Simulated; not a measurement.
Geometry relaxation of Si2N2H10 (part 1 of 2)

- system: Si2N2H10
- method: RKS PBE0-D4/def2-TZVP

The geometry is a transition state displaced along its imaginary mode. The reaction was set up to form Si1–Si7 and N2–H6 and to break Si1–N2 and H6–Si7 (atoms counted from 1 in the order of the input); sticks are drawn by distance alone. Figures and captions count atoms from 1; the log counts them from 0 in places.

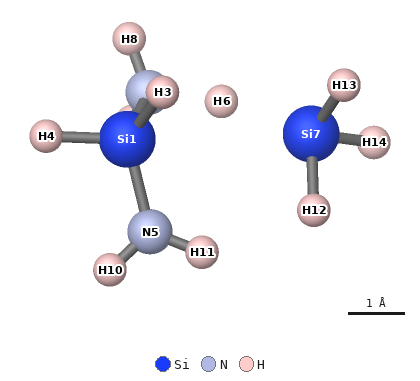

The structure as given in the input (ball-and-stick view, seen at a tilt; atoms are numbered from 1 in the order of the input).

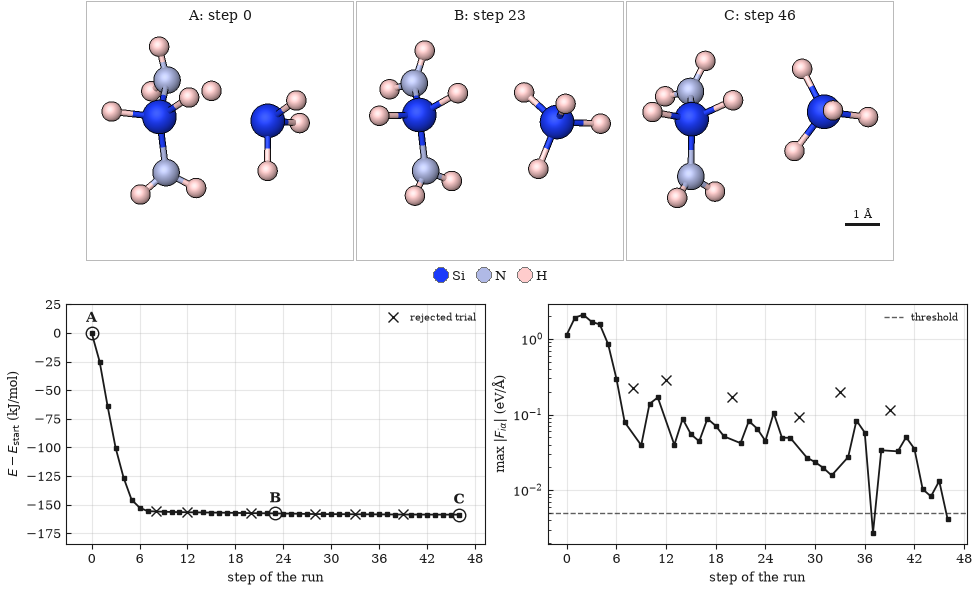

Frames of the relaxation (ball-and-stick view, seen at a tilt) above the curves, on which the letters mark them (the first geometry is step 0 here and step 1 in the log).

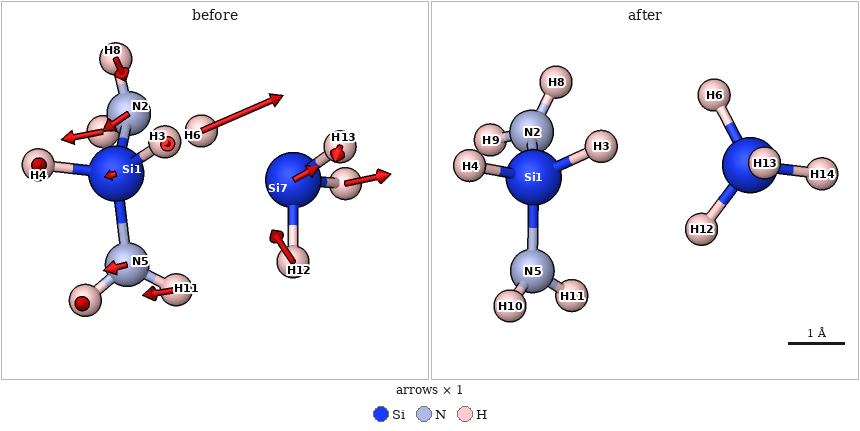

Before (left) and after (right) the relaxation, at one scale (ball-and-stick view, seen at a tilt). The red arrows give the displacements, at true length. After 46 geometry steps the energy has fallen by 158.6 kJ/mol. The largest force component goes from 1.1 to 0.0042 eV/Å. The line search rejected the trial steps at points 8, 12, 20, 28, 33, 39 (counted from 0) and went back. The largest move after the best rigid fit is that of H6, 1.63 Å. By element the largest moves are H 1.63 Å, N 0.60 Å, Si 0.55 Å. Among the contacts that change: H6–Si7 1.950 → 1.484 Å, Si1–N2 1.802 → 1.710 Å, Si7–H12 1.533 → 1.484 Å, Si1–H4 1.458 → 1.492 Å. New bonds form: H6–Si7 (1.95 → 1.48 Å). Among the angles that change: N2–Si1–H4 104.3° → 117.3°, H12–Si7–H13 100.3° → 109.7°, H12–Si7–H14 100.1° → 108.9°. (Atoms are counted from 1 in the order of the input.)

The input that produced these results follows, with the program's output.

### The input
```yaml
crystal:
  periodic: [false, false, false]
  atoms:
    - {symbol: Si, position_ang: [-0.359341, -0.587718, 1.161364]}
    - {symbol: N, position_ang: [1.261094, 0.200976, 1.141159]}
    - {symbol: H, position_ang: [-0.177341, -1.843761, 0.393478]}
    - {symbol: H, position_ang: [-0.602069, -0.875939, 2.569449]}
    - {symbol: N, position_ang: [-1.583217, 0.501011, 0.681849]}
    - {symbol: H, position_ang: [1.200950, 0.261492, -0.201810]}
    - {symbol: Si, position_ang: [0.452243, 0.047141, -1.989903]}
    - {symbol: H, position_ang: [2.023318, -0.347587, 1.542259]}
    - {symbol: H, position_ang: [1.269927, 1.133623, 1.545370]}
    - {symbol: H, position_ang: [-2.358096, 0.660240, 1.308644]}
    - {symbol: H, position_ang: [-1.773679, 0.770622, -0.266453]}
    - {symbol: H, position_ang: [-1.036044, 0.307007, -2.247778]}
    - {symbol: H, position_ang: [0.628989, -1.266880, -2.721750]}
    - {symbol: H, position_ang: [1.053166, 1.039670, -2.915879]}
basis:
  gaussian: {orbitals: def2-TZVP}
hamiltonian: {xc: pbe0, dispersion: d4}
relax: {f_tol: 0.005, max_steps: 200}
```

Command:
```bash
dft run in.yaml --threads 8 --pin off --events-out ev --progress --plain --max-ram 19148MiB
```

### Log
```
Functional definition: PBE0
  name "PBE0"
  cite "Adamo & Barone, J. Chem. Phys. 110, 6158 (1999) doi:10.1063/1.478522"
  cite "Perdew, Burke & Ernzerhof, Phys. Rev. Lett. 77, 3865 (1996) doi:10.1103/PhysRevLett.77.3865"
  parent pbe
  parameter a = 0.25
  parameter kappa = 0.804
  parameter beta = 0.06672455060314922
  exchange = (1 - a)*pbe_x(kappa = kappa, mu = beta*pi^2/3) + a*exact_x
  correlation = pbe_c(beta = beta)
1286 factors; their error is unknown
mean field evaluation 1: about -18879.2233 eV, gradient 7.3e1 eV
mean field evaluation 2: about -18868.2505 eV, gradient 9.8e1 eV
mean field evaluation 4: about -18888.9917 eV, gradient 2.6e0 eV
mean field evaluation 8: about -18889.0127 eV, gradient 8.2e-2 eV
mean field evaluation 16: about -18889.0784 eV, gradient 9.6e-5 eV
mean field -18889.07842860 eV, -694.1608287738 hartree, gradient 2.2e-5 eV, S^2 0.000000; 0 other end points of the search recorded, 0 dependent functions left out
the calculation of the forces begins
reference -18889.07846642 eV, -694.1608301635 hartree; 26, 26 occupied and 170, 170 virtual orbitals, 1286 factors
relax step   1: F+E_penalty+E_count = -18889.34642420 eV  Δ(F+E_penalty+E_count) = +0.000e0 eV  max|allowed force component| = 1.139e0 eV/Å  Δτ_max = 0.0000 Å  (28 SCF iters, accepted)
these checks for a lower state are left out or cut short: starts, cluster_reference, orbital_swaps, neighbouring_geometries, increment
1286 factors; their error is unknown
mean field -18889.34861837 eV, -694.1707580646 hartree, gradient 1.5e-5 eV, S^2 0.000000; 0 other end points of the search recorded, 0 dependent functions left out
[... from here on the field's lines of each further geometry are left out, up to the last ...]
relax step   2: F+E_penalty+E_count = -18889.60585660 eV  Δ(F+E_penalty+E_count) = -2.594e-1 eV  max|allowed force component| = 1.921e0 eV/Å  Δτ_max = 0.1917 Å  (30 SCF iters, accepted)
relax step   3: F+E_penalty+E_count = -18890.00990282 eV  Δ(F+E_penalty+E_count) = -4.040e-1 eV  max|allowed force component| = 2.093e0 eV/Å  Δτ_max = 0.1945 Å  (29 SCF iters, accepted)
relax step   4: F+E_penalty+E_count = -18890.38553280 eV  Δ(F+E_penalty+E_count) = -3.756e-1 eV  max|allowed force component| = 1.691e0 eV/Å  Δτ_max = 0.1948 Å  (30 SCF iters, accepted)
relax step   5: F+E_penalty+E_count = -18890.65621449 eV  Δ(F+E_penalty+E_count) = -2.707e-1 eV  max|allowed force component| = 1.555e0 eV/Å  Δτ_max = 0.1925 Å  (29 SCF iters, accepted)
relax step   6: F+E_penalty+E_count = -18890.85526468 eV  Δ(F+E_penalty+E_count) = -1.991e-1 eV  max|allowed force component| = 8.531e-1 eV/Å  Δτ_max = 0.2000 Å  (29 SCF iters, accepted)
relax step   7: F+E_penalty+E_count = -18890.92670165 eV  Δ(F+E_penalty+E_count) = -7.144e-2 eV  max|allowed force component| = 2.994e-1 eV/Å  Δτ_max = 0.2000 Å  (28 SCF iters, accepted)
relax step   8: F+E_penalty+E_count = -18890.95896708 eV  Δ(F+E_penalty+E_count) = -3.227e-2 eV  max|allowed force component| = 7.922e-2 eV/Å  Δτ_max = 0.2000 Å  (28 SCF iters, accepted)
relax step   9: F+E_penalty+E_count = -18890.95657986 eV  Δ(F+E_penalty+E_count) = +2.387e-3 eV  max|allowed force component| = 2.268e-1 eV/Å  Δτ_max = 0.1275 Å  (28 SCF iters, rejected (line search))
relax step  10: F+E_penalty+E_count = -18890.96445754 eV  Δ(F+E_penalty+E_count) = -5.490e-3 eV  max|allowed force component| = 3.917e-2 eV/Å  Δτ_max = 0.0637 Å  (28 SCF iters, accepted)
relax step  11: F+E_penalty+E_count = -18890.96613484 eV  Δ(F+E_penalty+E_count) = -1.677e-3 eV  max|allowed force component| = 1.383e-1 eV/Å  Δτ_max = 0.0721 Å  (29 SCF iters, accepted)
relax step  12: F+E_penalty+E_count = -18890.96787760 eV  Δ(F+E_penalty+E_count) = -1.743e-3 eV  max|allowed force component| = 1.682e-1 eV/Å  Δτ_max = 0.0884 Å  (28 SCF iters, accepted)
relax step  13: F+E_penalty+E_count = -18890.96554638 eV  Δ(F+E_penalty+E_count) = +2.331e-3 eV  max|allowed force component| = 2.875e-1 eV/Å  Δτ_max = 0.0821 Å  (28 SCF iters, rejected (line search))
relax step  14: F+E_penalty+E_count = -18890.97006077 eV  Δ(F+E_penalty+E_count) = -2.183e-3 eV  max|allowed force component| = 3.971e-2 eV/Å  Δτ_max = 0.0400 Å  (29 SCF iters, accepted)
relax step  15: F+E_penalty+E_count = -18890.97098264 eV  Δ(F+E_penalty+E_count) = -9.219e-4 eV  max|allowed force component| = 8.766e-2 eV/Å  Δτ_max = 0.0629 Å  (29 SCF iters, accepted)
relax step  16: F+E_penalty+E_count = -18890.97186069 eV  Δ(F+E_penalty+E_count) = -8.780e-4 eV  max|allowed force component| = 5.494e-2 eV/Å  Δτ_max = 0.0457 Å  (29 SCF iters, accepted)
relax step  17: F+E_penalty+E_count = -18890.97281308 eV  Δ(F+E_penalty+E_count) = -9.524e-4 eV  max|allowed force component| = 4.415e-2 eV/Å  Δτ_max = 0.0554 Å  (30 SCF iters, accepted)
relax step  18: F+E_penalty+E_count = -18890.97360535 eV  Δ(F+E_penalty+E_count) = -7.923e-4 eV  max|allowed force component| = 8.801e-2 eV/Å  Δτ_max = 0.0893 Å  (28 SCF iters, accepted)
relax step  19: F+E_penalty+E_count = -18890.97447165 eV  Δ(F+E_penalty+E_count) = -8.663e-4 eV  max|allowed force component| = 7.086e-2 eV/Å  Δτ_max = 0.0335 Å  (29 SCF iters, accepted)
relax step  20: F+E_penalty+E_count = -18890.97626339 eV  Δ(F+E_penalty+E_count) = -1.792e-3 eV  max|allowed force component| = 5.135e-2 eV/Å  Δτ_max = 0.1034 Å  (28 SCF iters, accepted)
relax step  21: F+E_penalty+E_count = -18890.97585159 eV  Δ(F+E_penalty+E_count) = +4.118e-4 eV  max|allowed force component| = 1.715e-1 eV/Å  Δτ_max = 0.1824 Å  (28 SCF iters, rejected (line search))
relax step  22: F+E_penalty+E_count = -18890.97765916 eV  Δ(F+E_penalty+E_count) = -1.396e-3 eV  max|allowed force component| = 4.179e-2 eV/Å  Δτ_max = 0.0888 Å  (30 SCF iters, accepted)
relax step  23: F+E_penalty+E_count = -18890.97850775 eV  Δ(F+E_penalty+E_count) = -8.486e-4 eV  max|allowed force component| = 8.205e-2 eV/Å  Δτ_max = 0.0974 Å  (28 SCF iters, accepted)
relax step  24: F+E_penalty+E_count = -18890.97929999 eV  Δ(F+E_penalty+E_count) = -7.922e-4 eV  max|allowed force component| = 6.514e-2 eV/Å  Δτ_max = 0.0400 Å  (29 SCF iters, accepted)
relax step  25: F+E_penalty+E_count = -18890.98065696 eV  Δ(F+E_penalty+E_count) = -1.357e-3 eV  max|allowed force component| = 4.477e-2 eV/Å  Δτ_max = 0.0660 Å  (29 SCF iters, accepted)
relax step  26: F+E_penalty+E_count = -18890.98104281 eV  Δ(F+E_penalty+E_count) = -3.858e-4 eV  max|allowed force component| = 1.046e-1 eV/Å  Δτ_max = 0.1442 Å  (28 SCF iters, accepted)
relax step  27: F+E_penalty+E_count = -18890.98276119 eV  Δ(F+E_penalty+E_count) = -1.718e-3 eV  max|allowed force component| = 4.936e-2 eV/Å  Δτ_max = 0.0447 Å  (30 SCF iters, accepted)
relax step  28: F+E_penalty+E_count = -18890.98449833 eV  Δ(F+E_penalty+E_count) = -1.737e-3 eV  max|allowed force component| = 4.921e-2 eV/Å  Δτ_max = 0.0751 Å  (30 SCF iters, accepted)
relax step  29: F+E_penalty+E_count = -18890.98422297 eV  Δ(F+E_penalty+E_count) = +2.754e-4 eV  max|allowed force component| = 9.229e-2 eV/Å  Δτ_max = 0.1711 Å  (29 SCF iters, rejected (line search))
relax step  30: F+E_penalty+E_count = -18890.98571746 eV  Δ(F+E_penalty+E_count) = -1.219e-3 eV  max|allowed force component| = 2.695e-2 eV/Å  Δτ_max = 0.0803 Å  (29 SCF iters, accepted)
relax step  31: F+E_penalty+E_count = -18890.98596552 eV  Δ(F+E_penalty+E_count) = -2.481e-4 eV  max|allowed force component| = 2.343e-2 eV/Å  Δτ_max = 0.0882 Å  (28 SCF iters, accepted)
relax step  32: F+E_penalty+E_count = -18890.98626322 eV  Δ(F+E_penalty+E_count) = -2.977e-4 eV  max|allowed force component| = 1.966e-2 eV/Å  Δτ_max = 0.0284 Å  (29 SCF iters, accepted)
relax step  33: F+E_penalty+E_count = -18890.98663888 eV  Δ(F+E_penalty+E_count) = -3.757e-4 eV  max|allowed force component| = 1.561e-2 eV/Å  Δτ_max = 0.0372 Å  (29 SCF iters, accepted)
relax step  34: F+E_penalty+E_count = -18890.98489861 eV  Δ(F+E_penalty+E_count) = +1.740e-3 eV  max|allowed force component| = 1.977e-1 eV/Å  Δτ_max = 0.1981 Å  (27 SCF iters, rejected (line search))
relax step  35: F+E_penalty+E_count = -18890.98741507 eV  Δ(F+E_penalty+E_count) = -7.762e-4 eV  max|allowed force component| = 2.736e-2 eV/Å  Δτ_max = 0.0964 Å  (28 SCF iters, accepted)
relax step  36: F+E_penalty+E_count = -18890.98766744 eV  Δ(F+E_penalty+E_count) = -2.524e-4 eV  max|allowed force component| = 8.321e-2 eV/Å  Δτ_max = 0.0973 Å  (28 SCF iters, accepted)
relax step  37: F+E_penalty+E_count = -18890.98812446 eV  Δ(F+E_penalty+E_count) = -4.570e-4 eV  max|allowed force component| = 5.778e-2 eV/Å  Δτ_max = 0.0087 Å  (31 SCF iters, accepted)
relax step  38: F+E_penalty+E_count = -18890.98864901 eV  Δ(F+E_penalty+E_count) = -5.246e-4 eV  max|allowed force component| = 2.717e-3 eV/Å  Δτ_max = 0.0292 Å  (30 SCF iters, accepted)
relax step  39: F+E_penalty+E_count = -18890.98929529 eV  Δ(F+E_penalty+E_count) = -6.463e-4 eV  max|allowed force component| = 3.362e-2 eV/Å  Δτ_max = 0.0901 Å  (29 SCF iters, accepted)
relax step  40: F+E_penalty+E_count = -18890.98873122 eV  Δ(F+E_penalty+E_count) = +5.641e-4 eV  max|allowed force component| = 1.140e-1 eV/Å  Δτ_max = 0.1246 Å  (29 SCF iters, rejected (line search))
relax step  41: F+E_penalty+E_count = -18890.98973191 eV  Δ(F+E_penalty+E_count) = -4.366e-4 eV  max|allowed force component| = 3.255e-2 eV/Å  Δτ_max = 0.0607 Å  (29 SCF iters, accepted)
relax step  42: F+E_penalty+E_count = -18890.98992228 eV  Δ(F+E_penalty+E_count) = -1.904e-4 eV  max|allowed force component| = 5.010e-2 eV/Å  Δτ_max = 0.0687 Å  (29 SCF iters, accepted)
relax step  43: F+E_penalty+E_count = -18890.99015625 eV  Δ(F+E_penalty+E_count) = -2.340e-4 eV  max|allowed force component| = 3.517e-2 eV/Å  Δτ_max = 0.0158 Å  (30 SCF iters, accepted)
```

The PBE0-D4/def2-TZVP run behind this (14 atoms in its input) took 80 s of wall time on 8 threads of Arm Neoverse V1. The host was shared, and the program was a development build.
